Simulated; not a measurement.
# KTaO3: band edges, effective masses and transport

Wanted: the gap, valleys, effective masses and constant-relaxation-time transport of KTaO3.

Main program and level: unnamed code; DFT PBEsol, scalar-relativistic, plane waves, PAW; PAW set soft_1.

## (1) Set-up

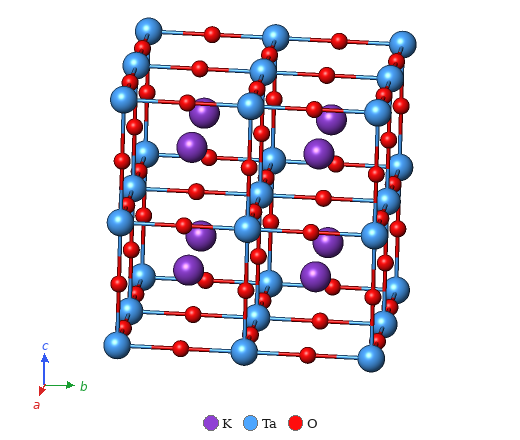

The starting structure, seen slightly off an axis (potassium purple, tantalum blue, oxygen red). 2×2×2 cells are drawn. Some periodic images of atoms are drawn too.

## (2) A first look on a coarse mesh

A coarse mesh with broad smearing shows cheaply whether there is a gap and how far the cell is from rest. The later settings follow from it.

Input file input.yaml:

```yaml
crystal:
  lattice:
    - [3.9883, 0.0, 0.0]
    - [0.0, 3.9883, 0.0]
    - [0.0, 0.0, 3.9883]
  atoms:
    - { symbol: K, position: [0.5, 0.5, 0.5] }
    - { symbol: Ta, position: [0.0, 0.0, 0.0] }
    - { symbol: O, position: [0.5, 0.0, 0.0] }
    - { symbol: O, position: [0.0, 0.5, 0.0] }
    - { symbol: O, position: [0.0, 0.0, 0.5] }
kpoints:
  mp_grid: { grid: [4, 4, 4] }
hamiltonian:
  xc: pbesol
  pseudopotentials: { kind: paw, paw: { folder: soft_1 }, xc_functional: pbe }
scf:
  occupations: { method: gaussian, width: 0.1 }
output:
  forces: true
  stress: true
  eigenvalues: true
basis:
  ecutwfc: 600.0
```

Run with:

```sh
$ dft run input.yaml --threads 4 --pin off --max-ram 10240MiB --backend cpu --events-out ev --progress --plain --runs-dir out
```

Numbers of over 12 decimals in the logs are rounded to 6 here.

The log of the run:

```text
Engine: dft, aarch64-unknown-linux-gnu
Pseudopotentials: kind: paw
Pseudopotential: K, paw, valence charge 9, recommended cutoff 420 eV (normal), soft_1/K.paw
Pseudopotential: Ta, paw, valence charge 13, recommended cutoff 420 eV (normal), soft_1/Ta.paw
Pseudopotential: O, paw, valence charge 6, recommended cutoff 420 eV (normal), soft_1/O.paw
Functional definition: PBEsol
  exchange = pbesol_x
  correlation = pbesol_c
Crystal: 5 atoms, lattice volume = 63.440 Å³
Basis set: ecut = 600 eV, 2103 PW (Γ), exchange–correlation on 64×64×64 points (8 copies of the dense FFT grid, shifted against one another)
Bands: 25, of which v1, the nominal top of the filled ones, is band 20 counted from 1 (19 counted from 0)
Symmetry: 48 space group operations
Space group: Pm-3m (ITA 221), of the structure as read, at distance tolerance 4.0e-5 Å
k-points: 10 of 64
Non-local potential: K, projectors of the file, l = 0: 3, l = 1: 2, l = 2: 2
Non-local potential: Ta, projectors of the file, l = 0: 3, l = 1: 2, l = 2: 2, l = 3: 1
Non-local potential: O, projectors of the file, l = 0: 2, l = 1: 2, l = 2: 1
PAW form: soft (Blöchl's): semilocal exchange-correlation on the pseudo side does not see the compensation charge
PAW frozen core: K, regenerated for the run's functional, and the local potential with it (the file was generated under x = pbe(κ = 0.804, μ = 0.219515), c = pbe(β = 0.066725))
PAW frozen core: Ta, regenerated for the run's functional, and the local potential with it (the file was generated under x = pbe(κ = 0.804, μ = 0.219515), c = pbe(β = 0.066725))
PAW frozen core: O, regenerated for the run's functional, and the local potential with it (the file was generated under x = pbe(κ = 0.804, μ = 0.219515), c = pbe(β = 0.066725))
PAW one-centre angular grid: K, 110 points (default); XC on 64 Gauss nodes
PAW one-centre angular grid: Ta, 590 points (default); XC on 64 Gauss nodes
PAW one-centre angular grid: O, 110 points (default); XC on 64 Gauss nodes
Initial density: superposition of atomic densities (chi_scale 0.1, normalization cell, long waves kept (reshape's long-wave potential 0.00 eV rms))
Initial wavefunctions: pseudopotential atomic-orbital guess
Functional: x = pbesol(κ = 0.804, μ = 0.123457), c = pbesol(β = 0.046)
SCF iter   1: F=—  HF=-13012.475075 eV  |F-HF|=—  |Δ(HF+E_count)|=         —  Δρ=5.51e-2  dr2=1.73e0  ethr=3.10e-3  ⟨swp⟩=6.1  Hψ=1198  notcnv=0
preconditioner: auto → Resta (q_TF=auto, 2.526 Å⁻¹)  ε∞=4.5  [insulator: Δε(μ)=2.463 eV  Ē_g=13.660 eV  σ=0.100 eV  W_gap=1.00  n_scr=18 (ndim 8)  ℏωp=25.5 eV  f_vac=0.000  D(μ)=0.00/eV (n_scr^D=0)  ε∞_Penn≈4.5]
SCF iter   2: F=—  HF=-13012.121032 eV  |F-HF|=—  |Δ(HF+E_count)|=   3.54e-1  Δρ=2.88e-2  dr2=4.87e-1  ethr=3.10e-3  ⟨swp⟩=2.2  Hψ=491  notcnv=0  defer=10
SCF iter   3: F=—  HF=-13012.016395 eV  |F-HF|=—  |Δ(HF+E_count)|=   1.05e-1  Δρ=5.72e-3  dr2=1.75e-2  ethr=1.22e-3  ⟨swp⟩=2.8  Hψ=448  notcnv=0  defer=10
SCF iter   4: F=—  HF=-13012.019073 eV  |F-HF|=—  |Δ(HF+E_count)|=   2.68e-3  Δρ=4.93e-3  dr2=1.28e-2  ethr=4.36e-5  ⟨swp⟩=2.0  Hψ=418  notcnv=0  defer=10
SCF iter   5: F=—  HF=-13012.016302 eV  |F-HF|=—  |Δ(HF+E_count)|=   2.77e-3  Δρ=7.65e-4  dr2=2.31e-4  ethr=3.20e-5  ⟨swp⟩=2.0  Hψ=383  notcnv=0  defer=10
SCF iter   6: F=—  HF=-13012.016431 eV  |F-HF|=—  |Δ(HF+E_count)|=   1.29e-4  Δρ=1.12e-4  dr2=6.07e-6  ethr=5.77e-7  ⟨swp⟩=2.0  Hψ=400  notcnv=0  defer=10
SCF iter   7: F=—  HF=-13012.016556 eV  |F-HF|=—  |Δ(HF+E_count)|=   1.24e-4  Δρ=1.91e-5  dr2=1.46e-7  ethr=1.52e-8  ⟨swp⟩=2.5  Hψ=448  notcnv=0  defer=10
SCF iter   8: F=-13012.016556 eV  HF=-13012.016556 eV  |F-HF|=7.14e-9  |Δ(HF+E_count)|=   2.77e-7  Δρ=2.90e-6  dr2=4.60e-9  ethr=2.50e-10  ⟨swp⟩=10.7  Hψ=1192  notcnv=0
SCF 1 converged in 8 iterations: F = -13012.016556 eV  dr2 = 4.60e-9
  greatest PAW one-centre occupation: 0.999 electrons in one spin orbital (limit 2), on the Ta atom at site 1 (counted from 0), in its partial waves of l = 0
SCF converged after 8 iterations
Free energy (F): -13012.016556 eV
Harris-Foulkes:  -13012.016556 eV  (|F-HF|=7.14e-9)
Internal energy: -13012.016556 eV  (E = F + TS)
E sigma→0 (E₀):  -13012.016556 eV
Fermi energy:    9.654460 eV
--- Per-component energies (eV) ---
  E_band       = -258.390345
  E_kinetic    = 1147.219827
  E_local      = -2212.952642  (includes V_loc(G=0)·N_el)
  E_nonlocal   = 165.145388
  E_hartree    = 788.162134
  E_xc         = -663.996341
  E_vxc        = -669.044660  (∫ρ·V_xc dr)
  E_paw        = -9414.685628  (= ΣΔE_a)
  E_vpaw       = -265.083198  (= ΣTr[D̂ρ^β])
  E_aug_tail   = 0.000627  (compensation charges beyond the density's cutoff)
  E_ewald      = -2821.337382
  E_core_change = 0.427462  (= ΣΔE_core)
  E_smearing   = -0.000000  (= −TS)
  E_closure    = 0.000000  (closes the sum)
  Σ components = -13012.016556   (vs F -13012.016556, Δ=0.00e0)
--- Forces (eV/Å), atoms counted from 1 ---
  atom   1  K      0.00000000    -0.00000000    -0.00000000
  atom   2  Ta    -0.00000000     0.00000000    -0.00000000
  atom   3  O      0.00000000    -0.00000000     0.00000000
  atom   4  O      0.00000000     0.00000000    -0.00000000
  atom   5  O      0.00000000    -0.00000000     0.00000000
  max |Σ_I F_I| component: 1.93e-29 eV/Å
--- Stress (GPa, compression-positive) ---
       -0.589916       0.000000       0.000000
        0.000000      -0.589916       0.000000
        0.000000       0.000000      -0.589916
  P = ⅓ Tr σ = -0.5899 GPa (-5.899 kbar)
--- Band table (eV; the first three rows and the last of 10) ---
  k-point 0: bands = [... 16 lower, 7.5188, 7.9653, 7.9653, 7.9653, 10.7153, 10.7153, 10.7153, 15.0417, ... 1 higher]
  k-point 1: bands = [... 16 lower, 6.8980, 7.2726, 7.8036, 7.8036, 10.7943, 12.2305, 12.2305, 15.4152, ... 1 higher]
  k-point 2: bands = [... 16 lower, 6.4204, 7.0469, 7.7385, 7.7385, 10.8771, 13.6013, 13.6013, 15.4318, ... 1 higher]
  k-point 9: bands = [... 16 lower, 4.6580, 8.5935, 8.5935, 8.5935, 15.0670, 15.0670, 15.0670, 17.3838, ... 1 higher]
```

Run time: 0.6 s. Hardware: 4 threads of Arm Neoverse V2, shared host; peak memory 0.36 GiB; 1.8 s of CPU time.

A gap read on the k-mesh alone can miss the band edges.

This step gave:

- free energy: -13012.0166 eV
- pressure: -0.5899 GPa
- energy per atom: -2602.4033 eV
- volume per atom: 12.69 Å³/atom
- VBM k: -0.5, -0.5, -0.5
- CBM k: 0, 0, 0
- gap on the ground-state mesh: 2.122 eV
- direct gap on the ground-state mesh: 2.750 eV

The cell starts near rest (-0.6 GPa), and the mesh shows a gap of 2.12 eV.

## (3) Relaxation

Gaps and masses hang on the geometry, which is therefore relaxed at this level first.

input.yaml, the sections that differ from step 2:

```yaml
kpoints:
  mp_grid: { grid: [6, 6, 6] }
scf:
  occupations: { method: gaussian, width: 0.02 }
relax:
  adjacent_minimum: "off"
  f_tol: 0.005
  max_steps: 80
  cell: { stress_tol: 0.05 }
# crystal, hamiltonian, output, basis: as in step 2
```

The log of the run:

```text
[...]
Crystal: 5 atoms, lattice volume = 63.440 Å³
Basis set: ecut = 600 eV, 2103 PW (Γ), exchange–correlation on 64×64×64 points (8 copies of the dense FFT grid, shifted against one another)
Bands: 25, of which v1, the nominal top of the filled ones, is band 20 counted from 1 (19 counted from 0)
Symmetry: 48 space group operations
[...]
k-points: 20 of 216
[...]
SCF iter   1: F=—  HF=-13012.495315 eV  |F-HF|=—  |Δ(HF+E_count)|=         —  Δρ=5.50e-2  dr2=1.72e0  ethr=3.10e-3  ⟨swp⟩=7.0  Hψ=2533  notcnv=0
[...]
SCF iter   8: F=-13012.041104 eV  HF=-13012.041104 eV  |F-HF|=6.94e-9  |Δ(HF+E_count)|=   5.64e-8  Δρ=2.80e-6  dr2=4.29e-9  ethr=2.50e-10  ⟨swp⟩=10.6  Hψ=2250  notcnv=0
SCF 1 converged in 8 iterations: F = -13012.041104 eV  dr2 = 4.29e-9
[...]
relax step   1: F+E_penalty+E_count = -13012.04110390 eV  Δ(F+E_penalty+E_count) = +0.000e0 eV  max|allowed force component| = 6.166e-30 eV/Å  Δτ_max = 0.0000 Å  P = -0.627 GPa  Ω = 63.440 Å³  (8 SCF iters, dr2 threshold 1.00e-7 eV, accepted)
Crystal: 5 atoms, lattice volume = 63.203 Å³
[...]
iter 1 solved again at ethr=4.28e-7 eV; its pass at ethr=3.10e-3 eV (dr2=1.71e-4 eV) is discarded
[...]
SCF iter   4: F=-13012.041489 eV  HF=-13012.041489 eV  |F-HF|=9.71e-8  |Δ(HF+E_count)|=   8.55e-7  Δρ=1.92e-5  dr2=1.71e-7  ethr=1.25e-9  ⟨swp⟩=4.3  Hψ=2337  notcnv=0
SCF 2 converged in 4 iterations: F = -13012.041489 eV  dr2 = 1.71e-7
relax step   2: F+E_penalty+E_count = -13012.04148925 eV  Δ(F+E_penalty+E_count) = -3.853e-4 eV  max|allowed force component| = 5.338e-30 eV/Å  Δτ_max = 0.0000 Å  P = +0.132 GPa  Ω = 63.203 Å³  energy of the carried Pulay correction = +1.721e-5 eV  (4 SCF iters, dr2 threshold 5.00e-7 eV, accepted)
Crystal: 5 atoms, lattice volume = 63.244 Å³
[...]
SCF iter   4: F=-13012.041503 eV  HF=-13012.041503 eV  |F-HF|=4.27e-10  |Δ(HF+E_count)|=   2.97e-8  Δρ=2.10e-6  dr2=1.34e-9  ethr=1.09e-10  ⟨swp⟩=4.2  Hψ=1822  notcnv=0
SCF 3 converged in 4 iterations: F = -13012.041503 eV  dr2 = 1.34e-9
relax step   3: F+E_penalty+E_count = -13012.04150326 eV  Δ(F+E_penalty+E_count) = -1.402e-5 eV  max|allowed force component| = 7.652e-30 eV/Å  Δτ_max = 0.0000 Å  P = -0.000 GPa  Ω = 63.244 Å³  energy of the carried Pulay correction = +1.421e-5 eV  (4 SCF iters, dr2 threshold 4.37e-8 eV, accepted)
[...]
SCF iter   5: F=-13012.041491 eV  HF=-13012.041491 eV  |F-HF|=1.82e-12  |Δ(HF+E_count)|=  2.00e-11  Δρ=1.09e-7  dr2=2.58e-12  ethr=1.00e-12  ⟨swp⟩=4.7  Hψ=1725  notcnv=0
SCF 4 converged in 5 iterations: F = -13012.041491 eV  dr2 = 2.58e-12
relax step   4: F+E_penalty+E_count = -13012.04149127 eV  Δ(F+E_penalty+E_count) = +1.199e-5 eV  max|allowed force component| = 7.192e-30 eV/Å  Δτ_max = 0.0000 Å  P = -0.001 GPa  Ω = 63.244 Å³  stress off target by 5.82e-4 GPa  SCF on the basis re-selected at this cell (its energy is not comparable with the rows above)  (5 SCF iters)
basis re-selected at this cell: Δ(F+E_penalty+E_count) = +1.199e-5 eV, ΔP = -0.000 GPa vs the last step (what re-selecting the basis moved, of the pressure what is left beyond the Pulay correction that the steps carried, after the strain that the cell walked since its last selection, with what the two solves' SCF thresholds leave and, on support functions, any second-order correction that the steps lacked; it is no m [...]
SCF converged after 5 iterations
Free energy (F): -13012.041491 eV
[...]
Internal energy: -13012.041491 eV  (E = F + TS)
E sigma→0 (E₀):  -13012.041491 eV
Fermi energy:    9.702295 eV
[...]
--- Stress (GPa, compression-positive) ---
       -0.000582       0.000000      -0.000000
        0.000000      -0.000582       0.000000
       -0.000000       0.000000      -0.000582
  P = ⅓ Tr σ = -0.0006 GPa (-0.006 kbar)
--- Band table (eV; the first three rows and the last of 20) ---
  k-point 0: bands = [... 16 lower, 7.5509, 8.0038, 8.0038, 8.0038, 10.7748, 10.7748, 10.7748, 15.1065, ... 1 higher]
  k-point 1: bands = [... 16 lower, 7.3179, 7.4242, 7.8898, 7.8898, 10.8143, 11.5838, 11.5838, 15.4949, ... 1 higher]
  k-point 2: bands = [... 16 lower, 6.6655, 7.1876, 7.8062, 7.8062, 10.8962, 12.9768, 12.9768, 15.5152, ... 1 higher]
  k-point 19: bands = [... 16 lower, 4.6895, 8.6298, 8.6298, 8.6298, 15.1464, 15.1464, 15.1464, 17.4336, ... 1 higher]
--- Relaxed structure (3 steps of the walk, 3 accepted, 1 SCFs on fresh bases) ---
  F+E_penalty+E_count = -13012.04149127 eV   max|allowed force component| = 7.192e-30 eV/Å   (the final SCF, on the basis selected at the relaxed cell)
  cell:  # Å, volume = 63.2438 Å³
    - [3.984184, 0, 0]
    - [0, 3.984184, 0.0]
    - [0, 0.0, 3.984184]
  atoms:
    - { symbol: K, position: [0.5, 0.5, 0.5] }
    - { symbol: Ta, position: [0, 0, 0] }
    - { symbol: O, position: [0.5, 0, 0] }
    - { symbol: O, position: [0, 0.5, 0] }
    - { symbol: O, position: [0, 0, 0.5] }
```

Wall time 2.9 s (4 threads); peak memory 0.42 GiB.

Relaxation path:

```
step  energy less that of the first step (eV)  largest force component (eV/Å)  pressure (GPa)  volume (Å³)
   1                                   0.0000                          0.0000           -0.63        63.44
   2                                  -0.0004                          0.0000            0.13        63.20
   3                                  -0.0004                          0.0000            0.00        63.24
  4*                                  -0.0004                          0.0000            0.00        63.24
```

Relaxation steps marked * repeat the geometry before them on a plane-wave basis chosen anew for their cell, so energy and pressure can jump there.

The run keeps the 48 symmetry operations that it works with, so distortions that break them were not tested.

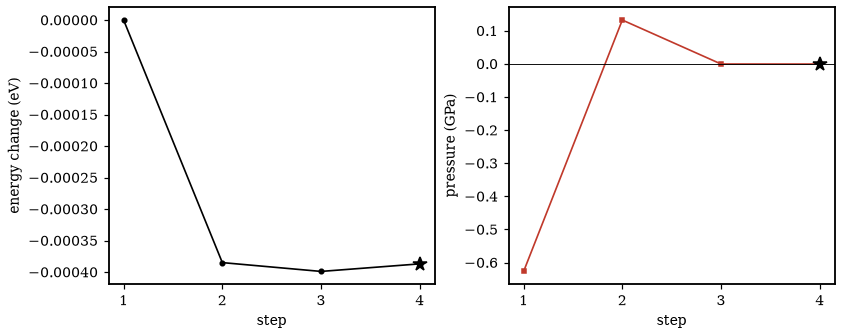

Energy and pressure along the relaxation. Stars mark steps on a basis chosen anew.

```
conventional cell, symmetrised  before  after  change
                         a (Å)   3.988  3.984  -0.1 %
                         b (Å)   3.988  3.984  -0.1 %
                         c (Å)   3.988  3.984  -0.1 %
              volume (Å³/atom)   12.69  12.65  -0.3 %
```

The relaxed structure:

```cif
data_structure
_symmetry_space_group_name_H-M 'P 1'
_symmetry_Int_Tables_number 1
_cell_length_a 3.9842
_cell_length_b 3.9842
_cell_length_c 3.9842
_cell_angle_alpha 90.000
_cell_angle_beta 90.000
_cell_angle_gamma 90.000
_cell_volume 63.24
loop_
_atom_site_label
_atom_site_type_symbol
_atom_site_fract_x
_atom_site_fract_y
_atom_site_fract_z
_atom_site_occupancy
K1 K 0.50000 0.50000 0.50000 1
Ta2 Ta 0.00000 0.00000 0.00000 1
O3 O 0.50000 0.00000 0.00000 1
O4 O 0.00000 0.50000 0.00000 1
O5 O 0.00000 0.00000 0.50000 1
```

This step gave:

```yaml
free_energy: -13012.0415 eV
pressure: -5.82e-4 GPa
energy_per_atom: -2602.4083 eV
volume_per_atom: 12.65 Å³/atom
gap_on_the_ground_state_mesh: 2.145 eV
direct_gap_on_the_ground_state_mesh: 2.771 eV
```

The cell shrank by 0.3 % in volume.

## (4) Tight relaxation

The runs that follow take small differences, which need a base closer to rest than an ordinary relaxation gives.

input.yaml, the sections that differ from step 3:

```yaml
crystal:
  lattice:
    - [3.9841843831, 0.0, 0.0]
    - [0.0, 3.9841843831, 0.0]
    - [0.0, 0.0, 3.9841843831]
  atoms:
    - { symbol: K, position: [0.5, 0.5, 0.5] }
    - { symbol: Ta, position: [0.0, 0.0, 0.0] }
    - { symbol: O, position: [0.5, 0.0, 0.0] }
    - { symbol: O, position: [0.0, 0.5, 0.0] }
    - { symbol: O, position: [0.0, 0.0, 0.5] }
scf:
  occupations: { method: fixed }
output:
  forces: true
  stress: true
  eigenvalues: true
  write_density: true
  write_potential: true
  elf: true
  volumetric_format: npy
relax:
  adjacent_minimum: "off"
  f_tol: 0.001
  max_steps: 60
  cell: { stress_tol: 0.01 }
# kpoints, hamiltonian, basis: as in step 3
```

The log of the run:

```text
[...]
Crystal: 5 atoms, lattice volume = 63.244 Å³
Basis set: ecut = 600 eV, 2103 PW (Γ), exchange–correlation on 64×64×64 points (8 copies of the dense FFT grid, shifted against one another)
Bands: 25, of which v1, the nominal top of the filled ones, is band 20 counted from 1 (19 counted from 0)
Symmetry: 48 space group operations
[...]
k-points: 20 of 216
[...]
SCF iter   1: F=—  HF=-13012.492117 eV  |F-HF|=—  |Δ(HF+E_count)|=         —  Δρ=5.50e-2  dr2=1.71e0  ethr=3.10e-3  ⟨swp⟩=4.3  Hψ=2130  notcnv=0  defer=46
[...]
SCF iter   8: F=-13012.041491 eV  HF=-13012.041491 eV  |F-HF|=6.85e-9  |Δ(HF+E_count)|=   2.61e-7  Δρ=2.92e-6  dr2=4.36e-9  ethr=2.50e-10  ⟨swp⟩=14.1  Hψ=3709  notcnv=0
SCF 1 converged in 8 iterations: F = -13012.041491 eV  dr2 = 4.36e-9
[...]
relax step   1: F+E_penalty+E_count = -13012.04149127 eV  Δ(F+E_penalty+E_count) = +0.000e0 eV  max|allowed force component| = 2.273e-29 eV/Å  Δτ_max = 0.0000 Å  P = -0.001 GPa  Ω = 63.244 Å³  (8 SCF iters, dr2 threshold 1.00e-7 eV, accepted)
[...]
SCF iter   6: F=-13012.041491 eV  HF=-13012.041491 eV  |F-HF|=1.82e-12  |Δ(HF+E_count)|=  1.27e-11  Δρ=6.32e-8  dr2=8.58e-13  ethr=1.00e-12  ⟨swp⟩=9.8  Hψ=2939  notcnv=0
SCF 2 converged in 6 iterations: F = -13012.041491 eV  dr2 = 8.58e-13
relax step   2: F+E_penalty+E_count = -13012.04149127 eV  Δ(F+E_penalty+E_count) = -8.513e-10 eV  max|allowed force component| = 3.683e-29 eV/Å  Δτ_max = 0.0000 Å  P = -0.001 GPa  Ω = 63.244 Å³  stress off target by 5.82e-4 GPa  SCF on the basis re-selected at this cell (its energy is not comparable with the rows above)  (6 SCF iters)
basis re-selected at this cell: Δ(F+E_penalty+E_count) = -8.513e-10 eV, ΔP = -0.000 GPa vs the last step (what re-selecting the basis moved, of the pressure what is left beyond the Pulay correction that the steps carried, after the strain that the cell walked since its last selection, with what the two solves' SCF thresholds leave and, on support functions, any second-order correction that the steps lacked; it is no  [...]
SCF converged after 6 iterations
Free energy (F): -13012.041491 eV
[...]
Internal energy: -13012.041491 eV  (E = F + TS)
E sigma→0 (E₀):  -13012.041491 eV
Fermi energy:    8.629796 eV
[...]
--- Stress (GPa, compression-positive) ---
       -0.000582       0.000000       0.000000
        0.000000      -0.000582       0.000000
        0.000000       0.000000      -0.000582
  P = ⅓ Tr σ = -0.0006 GPa (-0.006 kbar)
--- Band table (eV; the first three rows and the last of 20) ---
  k-point 0: bands = [... 16 lower, 7.5509, 8.0038, 8.0038, 8.0038, 10.7748, 10.7748, 10.7748, 15.1065, ... 1 higher]
  k-point 1: bands = [... 16 lower, 7.3179, 7.4242, 7.8898, 7.8898, 10.8143, 11.5838, 11.5838, 15.4949, ... 1 higher]
  k-point 2: bands = [... 16 lower, 6.6655, 7.1876, 7.8062, 7.8062, 10.8962, 12.9768, 12.9768, 15.5152, ... 1 higher]
  k-point 19: bands = [... 16 lower, 4.6895, 8.6298, 8.6298, 8.6298, 15.1464, 15.1464, 15.1464, 17.4336, ... 1 higher]
--- Relaxed structure (1 steps of the walk, 1 accepted, 1 SCFs on fresh bases) ---
[...]
cell:  # Å, volume = 63.2438 Å³
    - [3.9841843831, 0.0, 0.0]
    - [0.0, 3.9841843831, 0.0]
    - [0.0, 0.0, 3.9841843831]
  atoms:
    - { symbol: K, position: [0.5, 0.5, 0.5] }
    - { symbol: Ta, position: [0.0, 0.0, 0.0] }
    - { symbol: O, position: [0.5, 0.0, 0.0] }
    - { symbol: O, position: [0.0, 0.5, 0.0] }
    - { symbol: O, position: [0.0, 0.0, 0.5] }
```

The job ended after 1.8 s (4 threads; peak memory 0.41 GiB; 6.1 s of CPU time).

Little changed from the start: no atom moved by 0.005 Å and no cell edge by 0.1 %.

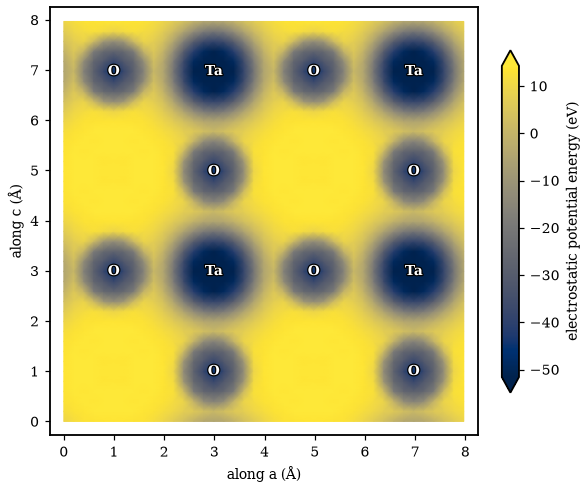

Electrostatic potential energy in the ac plane at fractional y = 0.000, with atoms of Ta and O within 0.2 Å of it. With pseudopotentials it is smooth inside the atoms' cores, unlike the true potential. The map starts off the cell's origin, so that atoms lie inside it.

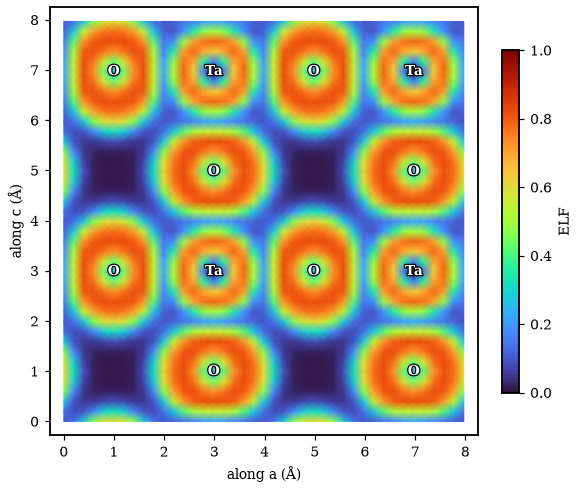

ELF in the ac plane at fractional y = 0.000, with atoms of Ta and O within 0.2 Å of it. It is the smooth field of the valence electrons, not physical close to the nuclei. The map starts off the cell's origin, so that atoms lie inside it.

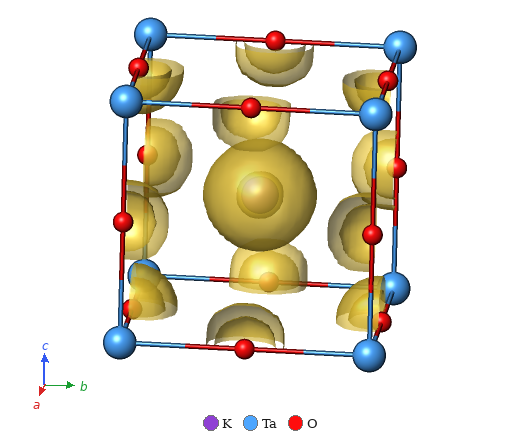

Surface of ELF = 0.8.

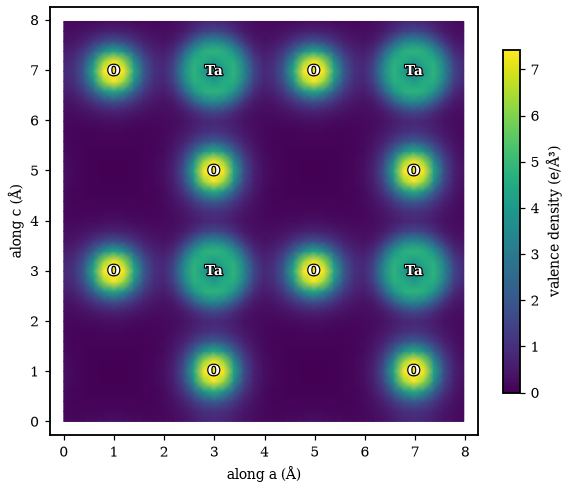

Valence density in the ac plane at fractional y = 0.000, with atoms of Ta and O within 0.2 Å of it. It is the smooth field of the valence electrons, not physical close to the nuclei. The map starts off the cell's origin, so that atoms lie inside it.

(Continued in part 2 of 3.)

[Launcher and loader lines and one remark on files are left out of these logs.]

[Logs are printed without paths, hosts, clocks, repeated set-up lines and the standing remarks that a program may print on its own settings, such as how far it seeks lower states.]

[Hosts, paths, dates, database ids (printed as entryN), source tags and the programs' standing remarks are cut or masked in the printed files.]
